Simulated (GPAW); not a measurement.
# X-ray absorption near the Pd L₃ edge of LiPd beside the emission into the same level

LiPd, hexagonal, space group P6̄m2 (No. 187); a = 2.767 Å and c = 4.131 Å. The absorbing Pd atom has six Li at 2.61 Å and six Pd at 2.77 Å as nearest neighbours. The Pd L₃ edge was computed with LDA in GPAW, from dipole transitions into the empty bands. The core level stays filled, so the final states are those of the ground state. The lines are broadened by a Gaussian of 2.25 eV full width that widens to 3.5 eV at 25 eV.

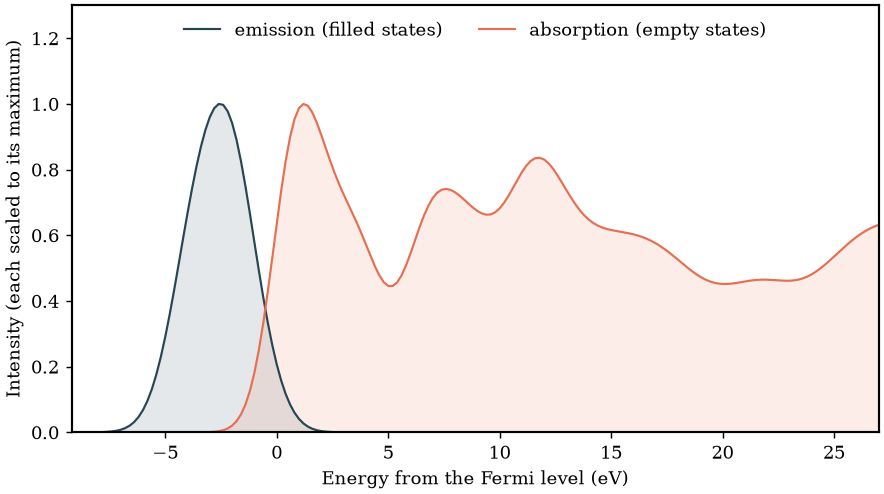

The emission is strongest 2.5 eV below the Fermi level, the absorption 1.2 eV above it. There is no gap on the mesh used, so the filled and empty parts meet. Both parts show the d and s character at the Pd atom: emission that of the filled bands, absorption that of the empty ones. Such bands belong to the neighbours as well. Only the L₃ part is shown: the L₂ edge isn't added. The missing core hole would change the absorption, in the first few eV most of all.

What the underlying runs cost (GPAW, LDA, LiPd, 2 atoms, cutoff 500 eV), all on 4 MPI ranks of Arm Neoverse V2, shared host:

| run | k-mesh | spectrum's k-mesh | empty bands | wall time |
| --- | --- | --- | --- | --- |
| SCF | 10×10×6 | – | – | 6.4 s |
| core-level spectrum | 14×14×8 | 11×11×6 | 25 | 21 s |
